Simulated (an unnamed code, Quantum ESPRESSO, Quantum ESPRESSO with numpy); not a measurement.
# Quantum ESPRESSO and the unnamed code on the carriers of KBr, part 2 of 4

Wanted: the same band-edge quantities of KBr from two programs at one cell.

Quantum ESPRESSO 7.5 and the unnamed code; DFT LDA, scalar-relativistic, plane waves, GBRV ultrasoft pseudopotentials (the session's first sound run).

So far. Step 2 (Ground state, Quantum ESPRESSO): At this level the gap is 4.36 eV on the k-mesh of the self-consistent run, which can miss the band edges.

### Step 3. Bands over the whole zone, Quantum ESPRESSO

A mesh of 18×18×18 points at fixed density shows where the extrema lie and feeds the interpolation.

Input file nscf.in:

```
&CONTROL
  verbosity = 'high'
  calculation = 'nscf'
  prefix      = 'x'
  outdir      = './tmp'
  pseudo_dir  = './pseudo'
/
&SYSTEM
  nbnd = 16
  ibrav       = 0
  nat         = 2
  ntyp        = 2
  ecutwfc     = 40.0
  ecutrho     = 240.0
  occupations = 'fixed'
/
&ELECTRONS
  diago_full_acc = .true.
  diago_thr_init = 1.0d-9
  conv_thr         = 1.0d-12
  mixing_beta      = 0.7
  electron_maxstep = 100
/
ATOMIC_SPECIES
 K      39.0983  K.upf
 Br     79.9040  Br.upf
CELL_PARAMETERS angstrom
     0.000000000    3.169916673    3.169916673
     3.169916673    0.000000000    3.169916673
     3.169916673    3.169916673    0.000000000
ATOMIC_POSITIONS crystal
 K      0.000000000   0.000000000   0.000000000
 Br     0.500000000   0.500000000   0.500000000
K_POINTS automatic
 18 18 18 0 0 0
```

Run with:

```sh
$ OMP_NUM_THREADS=1 mpirun -n 4 pw.x -nk 4 -in nscf.in > nscf.out
```

What it wrote:

```text
[banner, memory and clock lines left out]
Program PWSCF v.7.5

     Atomic positions and unit cell read from directory:
     ./tmp/x.save/

     Message from routine setup:
     using ibrav=0 with symmetry is DISCOURAGED, use correct ibrav instead

     G-vector sticks info

     bravais-lattice index     =            0
     lattice parameter (alat)  =       8.4715  a.u.
     unit-cell volume          =     429.9027 (a.u.)^3
     number of atoms/cell      =            2
     number of atomic types    =            2
     number of electrons       =        16.00
     number of Kohn-Sham states=           16
     kinetic-energy cutoff     =      40.0000  Ry
     charge density cutoff     =     240.0000  Ry
     Exchange-correlation=  SLA  PZ   NOGX NOGC
                           (   1   1   0   0   0   0   0)

     celldm(1)=   8.471527  celldm(2)=   0.000000  celldm(3)=   0.000000
     celldm(4)=   0.000000  celldm(5)=   0.000000  celldm(6)=   0.000000

     crystal axes: (cart. coord. in units of alat)
               a(1) = (   0.000000   0.707107   0.707107 )
               a(2) = (   0.707107   0.000000   0.707107 )
               a(3) = (   0.707107   0.707107   0.000000 )

     reciprocal axes: (cart. coord. in units 2 pi/alat)
               b(1) = ( -0.707107  0.707107  0.707107 )
               b(2) = (  0.707107 -0.707107  0.707107 )
               b(3) = (  0.707107  0.707107 -0.707107 )

     PseudoPot. # 1 for K  read from file:
     ./pseudo/K.upf
     Pseudo is Ultrasoft + core correction, Zval =  9.0
     Using radial grid of  841 points,  6 beta functions with:
                l(1) =   0
                l(2) =   0
                l(3) =   1
                l(4) =   1
                l(5) =   2
                l(6) =   2
     Q(r) pseudized with  6 coefficients,  rinner =    1.500   1.500   1.500
                                                       1.500   1.500

     PseudoPot. # 2 for Br read from file:
     ./pseudo/Br.upf
     Pseudo is Ultrasoft + core correction, Zval =  7.0
     Using radial grid of  879 points,  6 beta functions with:
                l(1) =   0
                l(2) =   0
                l(3) =   1
                l(4) =   1
                l(5) =   2
                l(6) =   2
     Q(r) pseudized with  8 coefficients,  rinner =    1.100   1.100   1.100
                                                       1.100   1.100

     atomic species   valence    mass     pseudopotential
     K                 9.00    39.09830     K ( 1.00)
     Br                7.00    79.90400     Br( 1.00)

     48 Sym. Ops., with inversion, found

   Cartesian axes

     site n.     atom                  positions (alat units)
         1        K      tau(   1) = (   0.0000000   0.0000000   0.0000000  )
         2        Br     tau(   2) = (   0.7071068   0.7071068   0.7071068  )

   Crystallographic axes

     site n.     atom                  positions (cryst. coord.)
         1        K      tau(   1) = (  0.0000000  0.0000000  0.0000000  )
         2        Br     tau(   2) = (  0.5000000  0.5000000  0.5000000  )

     number of k points=   195
                       cart. coord. in units 2pi/alat
        k(    1) = (   0.0000000   0.0000000   0.0000000), wk =   0.0003429
        k(    2) = (   0.0392837   0.0392837  -0.0392837), wk =   0.0027435
        k(    3) = (   0.0785674   0.0785674  -0.0785674), wk =   0.0027435
        k(    4) = (   0.1178511   0.1178511  -0.1178511), wk =   0.0027435
        k(    5) = (   0.1571348   0.1571348  -0.1571348), wk =   0.0027435
        k(    6) = (   0.1964186   0.1964186  -0.1964186), wk =   0.0027435
        [...]

                       cryst. coord.
        k(    1) = (   0.0000000   0.0000000   0.0000000), wk =   0.0003429
        k(    2) = (  -0.0000000  -0.0000000   0.0555556), wk =   0.0027435
        k(    3) = (  -0.0000000  -0.0000000   0.1111111), wk =   0.0027435
        k(    4) = (  -0.0000000  -0.0000000   0.1666667), wk =   0.0027435
        k(    5) = (  -0.0000000  -0.0000000   0.2222222), wk =   0.0027435
        k(    6) = (  -0.0000000  -0.0000000   0.2777778), wk =   0.0027435
        [...]

     Dense  grid:    26933 G-vectors     FFT dimensions: (  45,  45,  45)

     Smooth grid:    14649 G-vectors     FFT dimensions: (  36,  36,  36)

     Check: negative core charge=   -0.000001

     The potential is recalculated from file :
     ./tmp/x.save/charge-density

     Starting wfcs are   12 randomized atomic wfcs +    4 random wfcs

     Band Structure Calculation
     Davidson diagonalization with overlap

     Computing kpt #:     1  of    49 on this pool

     Computing kpt #:     2  of    49 on this pool

     Computing kpt #:     3  of    49 on this pool

     Computing kpt #:     4  of    49 on this pool

     Computing kpt #:     5  of    49 on this pool

     Computing kpt #:     6  of    49 on this pool

     Computing kpt #:     7  of    49 on this pool

     Computing kpt #:     8  of    49 on this pool

     Computing kpt #:     9  of    49 on this pool

     Computing kpt #:    10  of    49 on this pool

     Computing kpt #:    11  of    49 on this pool

     Computing kpt #:    12  of    49 on this pool

     Computing kpt #:    13  of    49 on this pool

     Computing kpt #:    14  of    49 on this pool

     Computing kpt #:    15  of    49 on this pool

     Computing kpt #:    16  of    49 on this pool

[...]
Computing kpt #:    42  of    49 on this pool

     Computing kpt #:    43  of    49 on this pool

     Computing kpt #:    44  of    49 on this pool

     Computing kpt #:    45  of    49 on this pool

     Computing kpt #:    46  of    49 on this pool

     Computing kpt #:    47  of    49 on this pool

     Computing kpt #:    48  of    49 on this pool

     Computing kpt #:    49  of    49 on this pool

     ethr =  1.00E-09,  avg # of iterations = 77.2

     End of band structure calculation

          k = 0.0000 0.0000 0.0000 (  1837 PWs)   bands (ev):

   -25.5347 -10.8291  -9.2125  -9.2125  -9.2125   1.7009   1.7009   1.7009
     6.0642   9.0525   9.0525   9.0525  10.0148  10.0148  13.1818  17.4126

          k = 0.0393 0.0393-0.0393 (  1847 PWs)   bands (ev):

   -25.5343 -10.8362  -9.2129  -9.2129  -9.2029   1.6351   1.6851   1.6851
     6.1637   9.0247   9.0949   9.0949  10.0650  10.0650  13.3187  16.9946

          k = 0.0786 0.0786-0.0786 (  1847 PWs)   bands (ev):

   -25.5333 -10.8561  -9.2136  -9.2136  -9.1745   1.4583   1.6403   1.6403
     6.4372   8.9643   9.2199   9.2199  10.2135  10.2135  13.7000  16.3017

          k = 0.1179 0.1179-0.1179 (  1868 PWs)   bands (ev):

   -25.5317 -10.8854  -9.2153  -9.2153  -9.1321   1.2157   1.5734   1.5734
     6.8242   8.9242   9.4217   9.4217  10.4533  10.4533  14.2321  15.6259

     [... levels at further points cut ...]
          k =-0.7071 0.3143-0.0000 (  1836 PWs)   bands (ev):

   -25.5192 -10.8038  -9.3344  -9.3170  -9.1030   0.9302   0.9996   1.0371
     8.5743   9.2678  10.0848  10.9665  12.4833  12.6765  13.3709  13.6543

     highest occupied, lowest unoccupied level (ev):     1.7009    6.0642

     XML data file, pseudopotentials, collected wavefunctions
```

Numbers from this step:

```yaml
gap_on_the_band_mesh: 4.363 eV
```

### Step 4. Effective masses, Quantum ESPRESSO

The curvature is taken from levels at small steps around each extremum, in 13 directions and at two step lengths.

bands.in, as its differences from nscf.in of step 3:

```diff
@@ -2,3 +2,3 @@
   verbosity = 'high'
-  calculation = 'nscf'
+  calculation = 'bands'
   prefix      = 'x'
@@ -33,3 +33,12 @@
  Br     0.500000000   0.500000000   0.500000000
-K_POINTS automatic
- 18 18 18 0 0 0
+K_POINTS crystal
+ 106
+   0.000000000  0.000000000  0.000000000 1
+   0.000000000  0.004036063  0.004036063 1
+   0.004036063  0.000000000  0.004036063 1
+   0.004036063  0.004036063  0.000000000 1
+   0.002853928  0.002853928  0.005707855 1
+  -0.002853928  0.002853928  0.000000000 1
+   0.002853928  0.005707855  0.002853928 1
+  -0.002853928  0.000000000  0.002853928 1
+      [... 98 more points cut here ...]
```

Run with:

```sh
$ OMP_NUM_THREADS=1 mpirun -n 4 pw.x -nk 4 -in bands.in > bands.out
```

What it wrote:

```text
[banner, memory and clock lines left out]
Program PWSCF v.7.5

     Atomic positions and unit cell read from directory:
     ./tmp/x.save/

     Message from routine setup:
     using ibrav=0 with symmetry is DISCOURAGED, use correct ibrav instead

     G-vector sticks info

     bravais-lattice index     =            0
     lattice parameter (alat)  =       8.4715  a.u.
     unit-cell volume          =     429.9027 (a.u.)^3
     number of atoms/cell      =            2
     number of atomic types    =            2
     number of electrons       =        16.00
     number of Kohn-Sham states=           16
     kinetic-energy cutoff     =      40.0000  Ry
     charge density cutoff     =     240.0000  Ry
     Exchange-correlation=  SLA  PZ   NOGX NOGC
                           (   1   1   0   0   0   0   0)

     celldm(1)=   8.471527  celldm(2)=   0.000000  celldm(3)=   0.000000
     celldm(4)=   0.000000  celldm(5)=   0.000000  celldm(6)=   0.000000

     crystal axes: (cart. coord. in units of alat)
               a(1) = (   0.000000   0.707107   0.707107 )
               a(2) = (   0.707107   0.000000   0.707107 )
               a(3) = (   0.707107   0.707107   0.000000 )

     reciprocal axes: (cart. coord. in units 2 pi/alat)
               b(1) = ( -0.707107  0.707107  0.707107 )
               b(2) = (  0.707107 -0.707107  0.707107 )
               b(3) = (  0.707107  0.707107 -0.707107 )

     PseudoPot. # 1 for K  read from file:
     ./pseudo/K.upf
     Pseudo is Ultrasoft + core correction, Zval =  9.0
     Using radial grid of  841 points,  6 beta functions with:
                l(1) =   0
                l(2) =   0
                l(3) =   1
                l(4) =   1
                l(5) =   2
                l(6) =   2
     Q(r) pseudized with  6 coefficients,  rinner =    1.500   1.500   1.500
                                                       1.500   1.500

     PseudoPot. # 2 for Br read from file:
     ./pseudo/Br.upf
     Pseudo is Ultrasoft + core correction, Zval =  7.0
     Using radial grid of  879 points,  6 beta functions with:
                l(1) =   0
                l(2) =   0
                l(3) =   1
                l(4) =   1
                l(5) =   2
                l(6) =   2
     Q(r) pseudized with  8 coefficients,  rinner =    1.100   1.100   1.100
                                                       1.100   1.100

     atomic species   valence    mass     pseudopotential
     K                 9.00    39.09830     K ( 1.00)
     Br                7.00    79.90400     Br( 1.00)

     48 Sym. Ops., with inversion, found

   Cartesian axes

     site n.     atom                  positions (alat units)
         1        K      tau(   1) = (   0.0000000   0.0000000   0.0000000  )
         2        Br     tau(   2) = (   0.7071068   0.7071068   0.7071068  )

   Crystallographic axes

     site n.     atom                  positions (cryst. coord.)
         1        K      tau(   1) = (  0.0000000  0.0000000  0.0000000  )
         2        Br     tau(   2) = (  0.5000000  0.5000000  0.5000000  )

     number of k points=   106
                       cart. coord. in units 2pi/alat
        k(    1) = (   0.0000000   0.0000000   0.0000000), wk =   0.0188679
        k(    2) = (   0.0057079   0.0000000  -0.0000000), wk =   0.0188679
        k(    3) = (   0.0000000   0.0057079  -0.0000000), wk =   0.0188679
        k(    4) = (  -0.0000000   0.0000000   0.0057079), wk =   0.0188679
        k(    5) = (   0.0040361   0.0040361   0.0000000), wk =   0.0188679
        k(    6) = (   0.0040361  -0.0040361   0.0000000), wk =   0.0188679
        [...]

                       cryst. coord.
        k(    1) = (   0.0000000   0.0000000   0.0000000), wk =   0.0188679
        k(    2) = (  -0.0000000   0.0040361   0.0040361), wk =   0.0188679
        k(    3) = (   0.0040361  -0.0000000   0.0040361), wk =   0.0188679
        k(    4) = (   0.0040361   0.0040361  -0.0000000), wk =   0.0188679
        k(    5) = (   0.0028539   0.0028539   0.0057079), wk =   0.0188679
        k(    6) = (  -0.0028539   0.0028539  -0.0000000), wk =   0.0188679
        [...]

     Dense  grid:    26933 G-vectors     FFT dimensions: (  45,  45,  45)

     Smooth grid:    14649 G-vectors     FFT dimensions: (  36,  36,  36)

     Check: negative core charge=   -0.000001

     The potential is recalculated from file :
     ./tmp/x.save/charge-density

     Starting wfcs are   12 randomized atomic wfcs +    4 random wfcs

     Band Structure Calculation
     Davidson diagonalization with overlap

     Computing kpt #:     1  of    27 on this pool

     Computing kpt #:     2  of    27 on this pool

     Computing kpt #:     3  of    27 on this pool

     Computing kpt #:     4  of    27 on this pool

     Computing kpt #:     5  of    27 on this pool

     Computing kpt #:     6  of    27 on this pool

     Computing kpt #:     7  of    27 on this pool

     Computing kpt #:     8  of    27 on this pool

     Computing kpt #:     9  of    27 on this pool

     Computing kpt #:    10  of    27 on this pool

     Computing kpt #:    11  of    27 on this pool

     Computing kpt #:    12  of    27 on this pool

     Computing kpt #:    13  of    27 on this pool

     Computing kpt #:    14  of    27 on this pool

     Computing kpt #:    15  of    27 on this pool

     Computing kpt #:    16  of    27 on this pool

[...]
Computing kpt #:    20  of    27 on this pool

     Computing kpt #:    21  of    27 on this pool

     Computing kpt #:    22  of    27 on this pool

     Computing kpt #:    23  of    27 on this pool

     Computing kpt #:    24  of    27 on this pool

     Computing kpt #:    25  of    27 on this pool

     Computing kpt #:    26  of    27 on this pool

     Computing kpt #:    27  of    27 on this pool

     ethr =  1.00E-09,  avg # of iterations = 88.7

     End of band structure calculation

          k = 0.0000 0.0000 0.0000 (  1837 PWs)   bands (ev):

   -25.5347 -10.8291  -9.2125  -9.2125  -9.2125   1.7009   1.7009   1.7009
     6.0642   9.0525   9.0525   9.0525  10.0148  10.0148  13.1818  17.4126

          k = 0.0057 0.0000-0.0000 (  1837 PWs)   bands (ev):

   -25.5347 -10.8292  -9.2126  -9.2126  -9.2125   1.7004   1.7008   1.7008
     6.0649   9.0519   9.0530   9.0530  10.0150  10.0154  13.1828  17.4091

          k = 0.0000 0.0057-0.0000 (  1837 PWs)   bands (ev):

   -25.5347 -10.8292  -9.2126  -9.2126  -9.2125   1.7004   1.7008   1.7008
     6.0649   9.0519   9.0530   9.0530  10.0150  10.0154  13.1828  17.4091

          k =-0.0000 0.0000 0.0057 (  1837 PWs)   bands (ev):

   -25.5347 -10.8292  -9.2126  -9.2126  -9.2125   1.7004   1.7008   1.7008
     6.0649   9.0519   9.0530   9.0530  10.0150  10.0154  13.1828  17.4091

     [... levels at further points cut ...]
          k = 0.0124-0.0124-0.0124 (  1837 PWs)   bands (ev):

   -25.5347 -10.8298  -9.2126  -9.2126  -9.2115   1.6942   1.6993   1.6993
     6.0742   9.0495   9.0567   9.0567  10.0198  10.0198  13.1956  17.3561

     XML data file, pseudopotentials, collected wavefunctions
```

This step gave:

```
gap                             : 4.363 eV
least direct gap at the extrema : 4.363 eV
```

Principal masses from central differences at 0.008 and 0.03 1/Å; none where several bands meet, where no mass tensor could be fitted or where the gap at the point is too small for a parabola; 0.04 and 0.08 1/Å away from Γ, extrapolated to zero step, since the plane-wave count jumps with k. Band extrema:

| band | point | k1 | k2 | k3 | valleys in the zone | degeneracy | E - E_VBM (eV) | direct gap there (eV) | m1 (m_e) | m2 (m_e) | m3 (m_e) | DOS mass of one valley (m_e) | conductivity mass (m_e) | non-parabolicity (1/eV) |
| --- | --- | --- | --- | --- | --- | --- | --- | --- | --- | --- | --- | --- | --- | --- |
| conduction | Γ | 0 | 0 | 0 | 1 | 1 | 4.363 | 4.363 | 0.34 | 0.34 | 0.34 | 0.34 | 0.34 | - |
| valence | Γ | 0 | 0 | 0 | 1 | 3 | 0 | 4.363 | - | - | - | - | - | - |

Cartesian directions of the cell. Directional masses, by row:

| band | point | branch from the edge | offset from the edge (eV) | m along 100 (m_e) | m along 010 (m_e) | m along 001 (m_e) | m along 110 (m_e) | m along 101 (m_e) | m along 011 (m_e) | m along 111 (m_e) |
| --- | --- | --- | --- | --- | --- | --- | --- | --- | --- | --- |
| conduction | Γ | 1 | 0 | 0.34 | 0.34 | 0.34 | 0.34 | 0.34 | 0.34 | 0.34 |
| valence | Γ | 1 | 0 | 3.16 | 3.16 | 3.16 | 3.16 | 3.16 | 3.16 | 2.17 |
| valence | Γ | 2 | 0 | 3.16 | 3.16 | 3.16 | 1.87 | 1.87 | 1.87 | 2.17 |
| valence | Γ | 3 | 0 | 0.445 | 0.445 | 0.445 | 0.493 | 0.493 | 0.493 | 0.511 |

The refined gap is 4.363 eV, within a few meV of the value on the ground-state mesh. The valence top is threefold here, which spin–orbit coupling would split.

### Step 5. Transport from the interpolated bands, Quantum ESPRESSO

The bands are interpolated by star functions and summed on a fine mesh. With rigid bands and one relaxation time τ, the Seebeck coefficient is free of τ and the conductivities scale with it.

This step: DFT LDA, scalar-relativistic, plane waves, GBRV ultrasoft pseudopotentials (Quantum ESPRESSO with numpy post-processing).

This step gave:

| Item | Value |
| --- | --- |
| hole density-of-states mass at 300 K | 4.46 m_e, all valleys |
| electron density-of-states mass at 300 K | 0.345 m_e, all valleys; rough where light |
| gap used | 4.363 eV |

Mean of the diagonal. Table of Seebeck coefficient by n-type doping:

```
n-type doping (cm^-3)  300 K (μV/K)  600 K (μV/K)  900 K (μV/K)
               1.0e17          -554          -646          -699
               1.0e18          -357          -448          -501
               3.0e18          -266          -354          -407
               1.0e19          -172          -254          -306
               3.0e19          -101          -169          -217
               1.0e20         -48.9         -93.4          -130
               3.0e20         -24.8         -49.3         -73.1
               1.0e21         -11.9         -25.3             -
```

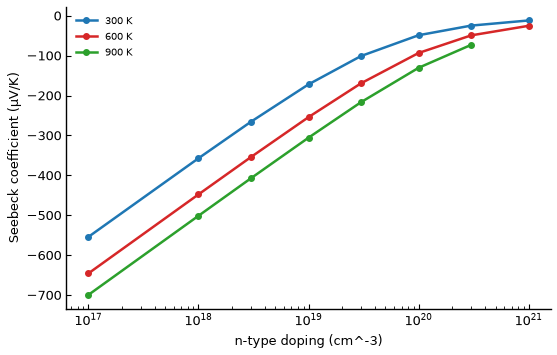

Seebeck coefficient against n-type doping.

Mean of the diagonal. Table of Seebeck coefficient by p-type doping:

```
p-type doping (cm^-3)  300 K (μV/K)  600 K (μV/K)  900 K (μV/K)
               1.0e17           884           982          1045
               1.0e18           686           784           846
               3.0e18           591           689           752
               1.0e19           488           586           648
               3.0e19           394           491           553
               1.0e20           292           388           450
               3.0e20           204           297           357
               1.0e21           121           202           258
```

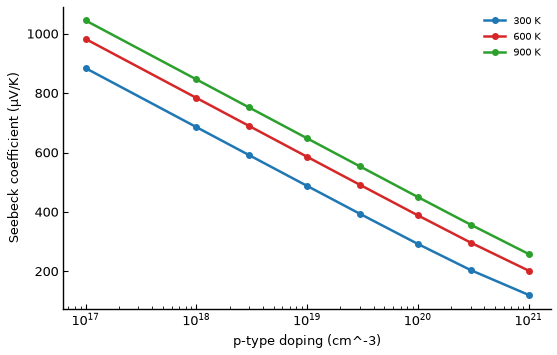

Seebeck coefficient against p-type doping.

Settings: bands on 18×18×18 points, 1247 star functions (5 a point), sums on 108×108×108; no shift of the gap.

(Part 2 of 4 ends here.)

[Launcher and loader lines and one remark on files are left out of these logs.]

[Logs are printed without paths, hosts, clocks, repeated set-up lines and the standing remarks that a program may print on its own settings, such as how far it seeks lower states.]

[Hosts, paths, dates, database ids (printed as entryN), source tags and the programs' standing remarks are cut or masked in the printed files.]
